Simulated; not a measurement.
# Energy along a hop: V_O in NaTaO₃

An O vacancy in NaTaO₃ (Cmcm), in a supercell of 40 atoms with charge +2. A path for an O atom between two relaxed sites was found by the nudged elastic band method with three images, the highest of which climbs to the saddle (PBEsol). Points are images; the line only guides the eye.

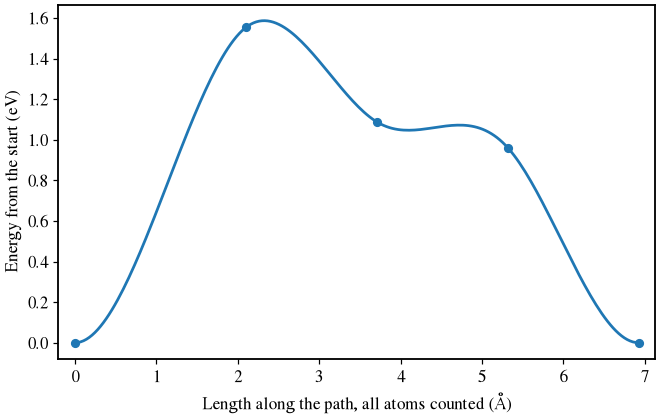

The barrier is 1.55 eV, the same both ways to within 0.01 eV. At the highest image the moving O atom is 1.87 Å from its nearest neighbour, a Ta atom, against 1.97 Å at the start. With an assumed attempt frequency of 10¹³ per second, that means about 0.87 hops per second at 600 K. Charged cells stand in a uniform background. The host's structure is taken as given; whether NaTaO₃ has it at room conditions isn't tested.

Unless a measurement is named, the values are calculated.

The run (nudged elastic band, PBEsol, Na8Ta8O23, 39 atoms, charge +2, k-mesh 1×1×1, cutoff 420 eV) took 7.5 min on 4 threads of Arm Neoverse V2, shared host.
